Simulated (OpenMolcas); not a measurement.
## Run report: Ti²⁺, multiconfigurational calculation

- system: Ti²⁺, among 6 point charges of −2.2 e at 1.87 Å, tetragonal octahedron (D4h), axial distortion 1.05, whose field is part of the energies.
- method: state-averaged CASSCF, active space 2 electrons in the shell 3d, basis ANO-RCC-VDZP, DKH2 scalar Hamiltonian, spin-orbit coupling by RASSI with atomic mean-field integrals (OpenMolcas)

Input:
```
&GATEWAY
Coord
1

Ti 0.0 0.0 0.0
Basis=ANO-RCC-VDZP
Group=XYZ
NoMove
AngMom=0.0 0.0 0.0
AMFI
XField
3 Angstrom 0
1.870000 0.000000 0.000000 -2.200000
0.000000 1.870000 0.000000 -2.200000
0.000000 0.000000 1.963500 -2.200000
&SEWARD
&RASSCF
FileOrb=start.orb
Symmetry=1
Spin=3
nActEl=2 0 0
Inactive=3 6
Ras2=5 0
CIRoot=10 10 1
SDav=10
CIMx=300
Iter=120 100
PrWF=0.3
OrbListing=Nothing
MaxOrb=0
SupSym
1
10 4 5 6 7 8 11 12 13 14 15
0
>>> COPY $Project.JobIph JOB001
&RASSCF
FileOrb=start.orb
Symmetry=1
Spin=1
nActEl=2 0 0
Inactive=3 6
Ras2=5 0
CIRoot=15 15 1
SDav=15
CIMx=300
Iter=120 100
PrWF=0.3
OrbListing=Nothing
MaxOrb=0
SupSym
1
10 4 5 6 7 8 11 12 13 14 15
0
>>> COPY $Project.JobIph JOB002
&RASSI
NrOfJobIphs=2 10 15
1 2 3 4 5 6 7 8 9 10
1 2 3 4 5 6 7 8 9 10 11 12 13 14 15
IphNames
JOB001
JOB002
EJob
SpinOrbit
DIPRint=1.0
SOCoupling=1000.0
Subsets=2
Property=9
'ANGMOM' 1 'ANGMOM' 2 'ANGMOM' 3 'MLTPL  1' 1 'MLTPL  1' 2 'MLTPL  1' 3
'AMFI' 1 'AMFI' 2 'AMFI' 3
SOProperty=3
'ANGMOM' 1 'ANGMOM' 2 'ANGMOM' 3
```

The file start.orb holds starting orbitals from an earlier step. A driver script formed the levels outside the program, from RASSI's spin-orbit matrix and the active-space energies, averaged over the components of each term or state.

Hardware: 1 CPU thread, shared host.

Command:
```bash
OMP_NUM_THREADS=1 MOLCAS_MEM=1689 MOLCAS_PROJECT=a pymolcas a.inp > a.log  # once for each step of the input, in one work folder
```

Log (extracts):
```
--- SEWARD ---
Basis set label: TI.ANO-RCC...5S4P2D1F.

      Electronic valence basis set:
      ------------------
      Associated Effective Charge  22.000000 au
      Associated Actual Charge     22.000000 au
      Nuclear Model: Point charge

      Shell  nPrim  nBasis  Cartesian Spherical Contaminant
         s      21       5        X
         p      15       4        X
         d      10       2                 X
         f       6       1                 X
                  Relativistic Douglas-Kroll-Hess integrals:
                    - DKH order of Hamiltonian: 2
                    - DKH order of Properties : 0
                  Atomic mean-field integrals
--- RASSCF ---
Wave function specifications:
      -----------------------------

      Number of closed shell electrons          18
      Number of electrons in active shells       2
      Max number of holes in RAS1 space          0
      Max nr of electrons in RAS3 space          0
      Number of inactive orbitals                9
      Number of active orbitals                  5
      Number of secondary orbitals              20
      Spin quantum number                      1.0
      State symmetry                             1
Orbital specifications:
      -----------------------

      Symmetry species                           1   2
                                                ag  au
      Frozen orbitals                            0   0
      Inactive orbitals                          3   6
      Active orbitals                            5   0
      RAS1 orbitals                              0   0
      RAS2 orbitals                              5   0
      RAS3 orbitals                              0   0
      Secondary orbitals                         7  13
      Deleted orbitals                           0   0
      Number of basis functions                 15  19
      Number of CSFs                            10
      Number of root(s) required                10
      Iter CI   SX   CI       RASSCF       Energy    max ROT     max BLB   max BLB  Level Ln srch  Step   QN
          iter iter root      energy       change     param      element    value   shift minimum  type update
 Nr of preliminary CI iterations:   1
        1   1    6    0  -859.41376329    0.00E+00  -1.34E-01*   4  10 2 -6.01E-02*  0.19   0.00    SX    NO
        2   1    6    0  -859.43549396   -2.17E-02*  4.18E-02    7  14 1 -9.01E-03*  0.16   0.00    SX    NO
        3   1    6    0  -859.43715646   -1.66E-03* -9.20E-03    4  10 2 -9.49E-03*  0.14   0.00    SX    NO
        4   1    5    0  -859.43727142   -1.15E-04*  4.52E-03    6  12 2  1.82E-03*  0.14   0.00    SX    NO
        5   1    5    0  -859.43728355   -1.21E-05* -6.34E-04    4  10 2 -1.72E-03*  0.13   0.84    QN   YES
        6   1    4    0  -859.43728562   -2.07E-06*  1.38E-04    5  11 2 -1.97E-04*  0.13   1.13    QN   YES
        7   1    4    0  -859.43728567   -4.32E-08*  1.96E-05    6   9 2  8.73E-06   0.13   1.04    QN   YES
        8   1    3    0  -859.43728567   -3.47E-10   3.41E-06    8  15 1 -9.23E-07   0.13   1.12    QN   YES
      Convergence after  8 iterations
        9   1    3    0  -859.43728567   -5.57E-12   3.41E-06    6  16 2  1.38E-07   0.13   1.12    QN   YES
      Natural orbitals and occupation numbers for root  1
      sym 1:   0.019353   0.980647  -0.000000   0.980647   0.019353
      Natural orbitals and occupation numbers for root  2
      sym 1:   0.993974   0.993974  -0.000000   0.006026   0.006026
      Natural orbitals and occupation numbers for root  3
      sym 1:   0.993974   0.993974  -0.000000   0.006026   0.006026
::    RASSCF root number  1 Total energy:   -859.51835590
::    RASSCF root number  2 Total energy:   -859.50987879
::    RASSCF root number  3 Total energy:   -859.50987879
::    RASSCF root number  4 Total energy:   -859.44134899
::    RASSCF root number  5 Total energy:   -859.43937605
::    RASSCF root number  6 Total energy:   -859.43937605
::    RASSCF root number  7 Total energy:   -859.39988221
::    RASSCF root number  8 Total energy:   -859.39988221
::    RASSCF root number  9 Total energy:   -859.37856151
::    RASSCF root number 10 Total energy:   -859.33631620
--- RASSCF ---
Wave function specifications:
      -----------------------------

      Number of closed shell electrons          18
      Number of electrons in active shells       2
      Max number of holes in RAS1 space          0
      Max nr of electrons in RAS3 space          0
      Number of inactive orbitals                9
      Number of active orbitals                  5
      Number of secondary orbitals              20
      Spin quantum number                      0.0
      State symmetry                             1
Orbital specifications:
      -----------------------

      Symmetry species                           1   2
                                                ag  au
      Frozen orbitals                            0   0
      Inactive orbitals                          3   6
      Active orbitals                            5   0
      RAS1 orbitals                              0   0
      RAS2 orbitals                              5   0
      RAS3 orbitals                              0   0
      Secondary orbitals                         7  13
      Deleted orbitals                           0   0
      Number of basis functions                 15  19
      Number of CSFs                            15
      Number of root(s) required                15
      Iter CI   SX   CI       RASSCF       Energy    max ROT     max BLB   max BLB  Level Ln srch  Step   QN
          iter iter root      energy       change     param      element    value   shift minimum  type update
 Nr of preliminary CI iterations:   1
        1   1    4    0  -859.38441560    0.00E+00   2.69E-02    8  15 1 -8.07E-03*  0.12   0.00    SX    NO
        2   1    6    0  -859.38513784   -7.22E-04* -5.79E-03    4  12 2 -1.22E-02*  0.11   0.00    SX    NO
        3   1    5    0  -859.38521212   -7.43E-05*  4.40E-03    6  11 2  3.55E-03*  0.11   0.00    SX    NO
        4   1    5    0  -859.38522718   -1.51E-05* -1.98E-03    4  12 2 -2.67E-03*  0.11   0.00    SX    NO
        5   1    5    0  -859.38523116   -3.98E-06*  7.66E-04    5  10 2  1.26E-03*  0.11   0.65    QN   YES
        6   1    4    0  -859.38523277   -1.61E-06*  2.71E-05    4   9 2  2.74E-05   0.11   1.01    QN   YES
        7   1    3    0  -859.38523277   -2.63E-09  -7.96E-06    4   9 2  8.78E-06   0.11   1.33    QN   YES
      Convergence after  7 iterations
        8   1    3    0  -859.38523277   -1.85E-10  -7.96E-06    4   9 2  2.03E-07   0.11   1.33    QN   YES
      Natural orbitals and occupation numbers for root  1
      sym 1:   0.015072   0.984928   0.015072   0.984928  -0.000000
      Natural orbitals and occupation numbers for root  2
      sym 1:   0.000000   0.996757   0.003243   0.996757   0.003243
      Natural orbitals and occupation numbers for root  3
      sym 1:   0.982314   0.017686  -0.000000   0.982314   0.017686
::    RASSCF root number  1 Total energy:   -859.47628816
::    RASSCF root number  2 Total energy:   -859.47560627
::    RASSCF root number  3 Total energy:   -859.46688541
::    RASSCF root number  4 Total energy:   -859.46688541
::    RASSCF root number  5 Total energy:   -859.46462060
::    RASSCF root number  6 Total energy:   -859.41793257
::    RASSCF root number  7 Total energy:   -859.38981354
::    RASSCF root number  8 Total energy:   -859.38981354
::    RASSCF root number  9 Total energy:   -859.38709580
::    RASSCF root number 10 Total energy:   -859.37394051
::    RASSCF root number 11 Total energy:   -859.37394051
::    RASSCF root number 12 Total energy:   -859.35633712
::    RASSCF root number 13 Total energy:   -859.27604549
::    RASSCF root number 14 Total energy:   -859.27135434
::    RASSCF root number 15 Total energy:   -859.19193226
--- RASSI ---
SPIN-FREE ENERGIES:
  (Shifted by EMIN (a.u.) =       -859.5183558962)

 SF State       Relative EMIN(au)   Rel lowest level(eV)    D:o, cm**(-1)      L_eff

     1             0.0000000000        0.0000000000              0.0000         2.8
     2             0.0084771096        0.2306739026           1860.5105         2.8
     3             0.0084771096        0.2306739026           1860.5105         2.8
    11             0.0420677351        1.1447213878           9232.8006         3.0
    12             0.0427496252        1.1632765629           9382.4582         3.1
    13             0.0514704879        1.4005833253          11296.4663         2.9
    14             0.0514704883        1.4005833382          11296.4665         2.9
    15             0.0537352989        1.4622119726          11793.5349         3.1
     4             0.0770069019        2.0954645507          16901.0614         2.9
     5             0.0789798496        2.1491511936          17334.0734         2.8
     6             0.0789798496        2.1491511936          17334.0734         2.8
    16             0.1004233293        2.7326580005          22040.3732         2.9
     7             0.1184736889        3.2238333074          26001.9692         1.3
     8             0.1184736889        3.2238333074          26001.9692         1.3
    17             0.1285423517        3.4978155807          28211.7853         3.5
    18             0.1285423525        3.4978156030          28211.7854         3.5
    19             0.1312600957        3.5717691629          28808.2611         3.1
     9             0.1397943908        3.8039991620          30681.3224         1.3
    20             0.1444153850        3.9297428212          31695.5134         3.6
    21             0.1444153859        3.9297428449          31695.5136         3.6
    22             0.1620187719        4.4087553822          35559.0102         3.8
    10             0.1820397007        4.9535526070          39953.0962         2.9
    23             0.2423104054        6.5936020316          53180.9869         2.9
    24             0.2470015554        6.7212547266          54210.5753         3.0
    25             0.3264236360        8.8824396398          71641.7072         2.3
     Dipole printing threshold changed to   1.00000000E+00
Eigenvalues of complex Hamiltonian:
   -----------------------------------
  (Shifted by EMIN (a.u.) =       -859.5183558962)

 SO State       Relative EMIN(au)   Rel lowest level(eV)    D:o, cm**(-1)     J-value

     1            -0.0000251506        0.0000000000              0.0000         3.0
     2            -0.0000138505        0.0003074908              2.4801         2.9
     3            -0.0000138505        0.0003074908              2.4801         2.9
     4             0.0082120758        0.2241463491           1807.8622         2.1
     5             0.0082183776        0.2243178280           1809.2453         2.1
     6             0.0084801650        0.2314414263           1866.7010         2.3
     7             0.0084801650        0.2314414263           1866.7010         2.3
     8             0.0087248589        0.2380998882           1920.4051         2.1
     9             0.0087399292        0.2385099697           1923.7126         2.2
    10             0.0420560877        1.1450888280           9235.7643         2.3
    11             0.0427482463        1.1639234223           9387.6755         2.5
    12             0.0514572624        1.4009078250          11299.0836         2.3
    13             0.0514572629        1.4009078379          11299.0837         2.3
    14             0.0537316034        1.4627957948          11798.2438         2.6
    15             0.0769999034        2.0959584931          16905.0453         2.6
    16             0.0770091027        2.0962088206          16907.0643         2.5
    17             0.0770091027        2.0962088206          16907.0643         2.5
    18             0.0789211706        2.1482388367          17326.7147         2.4
    19             0.0789247563        2.1483364096          17327.5017         2.5
    20             0.0789893332        2.1500936373          17341.6747         2.6
    21             0.0789893332        2.1500936373          17341.6747         2.6
    22             0.0790495244        2.1517315232          17354.8851         2.4
    23             0.0790532411        2.1518326601          17355.7009         2.5
    24             0.1004129245        2.7330592554          22043.6095         2.1
    25             0.1183440108        3.2209889680          25979.0280         1.1
    26             0.1183487497        3.2211179205          25980.0681         1.1
    27             0.1184712236        3.2244506065          26006.9480         1.4
    28             0.1184712236        3.2244506065          26006.9480         1.4
    29             0.1186006313        3.2279719687          26035.3497         1.1
    30             0.1186082321        3.2281787963          26037.0179         1.1
    31             0.1285435872        3.4985335815          28217.5763         3.2
    32             0.1285435880        3.4985336037          28217.5765         3.2
    33             0.1312633065        3.5725409135          28814.4857         2.6
    34             0.1397924429        3.8046305388          30686.4148         1.5
    35             0.1397924429        3.8046305388          30686.4148         1.5
    36             0.1398025046        3.8049043320          30688.6231         1.8
    37             0.1444211637        3.9305844501          31702.3016         3.0
    38             0.1444211646        3.9305844737          31702.3018         3.0
    39             0.1620204766        4.4094861505          35564.9043         1.5
    40             0.1820491551        4.9544942576          39960.6911         2.6
    41             0.1820494356        4.9545018891          39960.7527         2.4
Weights of the five most important spin-orbit-free states for each spin-orbit state.

 SO State  Total energy (au)           Spin-free states, spin, and weights
 -------------------------------------------------------------------------------------------------------
    1        -0.000025       1 1.0  0.9979    3 1.0  0.0010    2 1.0  0.0010   15 0.0  0.0000    6 1.0  0.0000
    2        -0.000014       1 1.0  0.9989    3 1.0  0.0005    2 1.0  0.0005    6 1.0  0.0000    5 1.0  0.0000
    3        -0.000014       1 1.0  0.9989    2 1.0  0.0005    3 1.0  0.0005    5 1.0  0.0000    6 1.0  0.0000
    4         0.008212       3 1.0  0.4999    2 1.0  0.4999   12 0.0  0.0001    4 1.0  0.0001    5 1.0  0.0000
    5         0.008218       2 1.0  0.4999    3 1.0  0.4999   11 0.0  0.0001    5 1.0  0.0000    6 1.0  0.0000
    6         0.008480       3 1.0  0.9989    1 1.0  0.0010    4 1.0  0.0000   13 0.0  0.0000   14 0.0  0.0000
    7         0.008480       2 1.0  0.9989    1 1.0  0.0010    4 1.0  0.0000   14 0.0  0.0000   13 0.0  0.0000
    8         0.008725       2 1.0  0.5000    3 1.0  0.5000    5 1.0  0.0000    6 1.0  0.0000   22 0.0  0.0000
    9         0.008740       3 1.0  0.4990    2 1.0  0.4990    1 1.0  0.0019   16 0.0  0.0000    6 1.0  0.0000
   10         0.042056      11 0.0  0.9996    5 1.0  0.0002    6 1.0  0.0002    2 1.0  0.0000    3 1.0  0.0000
   11         0.042748      12 0.0  0.9998    3 1.0  0.0001    2 1.0  0.0001    8 1.0  0.0000    7 1.0  0.0000
   12         0.051457      13 0.0  0.9995    4 1.0  0.0003    6 1.0  0.0001    8 1.0  0.0000    5 1.0  0.0000
```

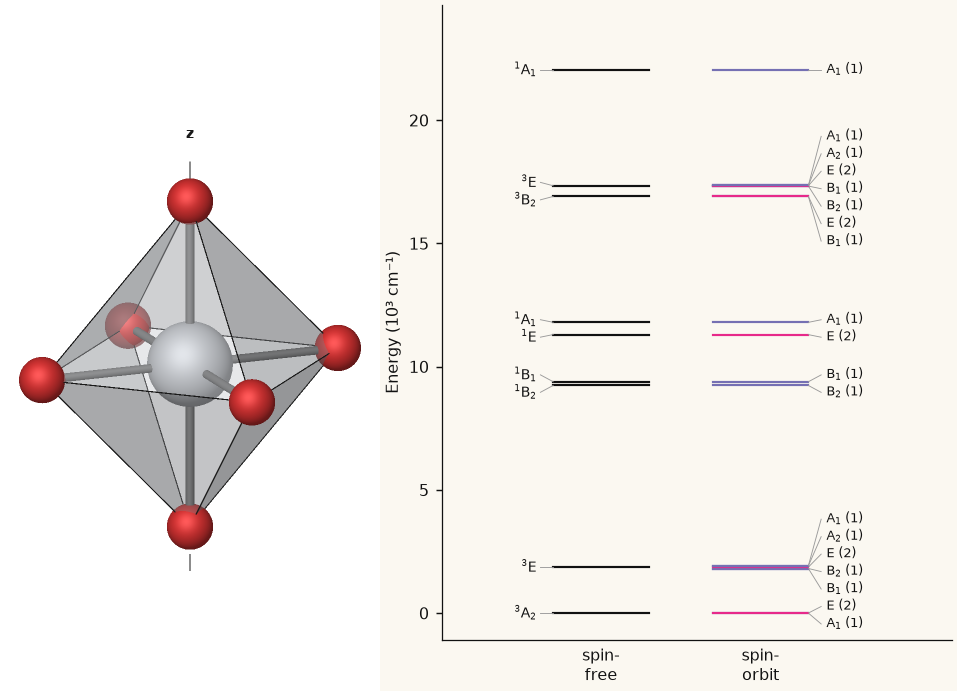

**Figure 1.** Ti²⁺ (3d²) among 6 point charges of −2.2 e at 1.87 Å, arranged as: tetragonal octahedron (D4h), axial distortion 1.05, with its levels. Labels give the representation in O, Td, D4 or D3 as the site allows (double group for half-integer spin) where it could be assigned and, in brackets, the degeneracy; spin-free states, where drawn, share the zero of the spin-orbit levels. The ground level is A₁, non-degenerate, 100 % from states of spin multiplicity 3. The next level lies at 2.5 cm⁻¹ (E). The lowest spin-free state is ³A₂; of the same spin there follow at 1,860 cm⁻¹ (³E), 16,900 cm⁻¹ (³B₂) and 17,300 cm⁻¹ (³E) above it.

Results in brief:

```tsv
quantity	value
outcome	converged
energy of the lowest spin-free term	−859.51836 hartree
energy of the lowest spin-orbit level	−859.51838 hartree
largest spread among components of a term	0.0 cm⁻¹
wall time	4.3 s
```

Notes:

Without dynamic correlation the splittings between terms come out too large, often by 20 to 50 %. Limits: point charges lack covalency, field too small at true ligand charges.
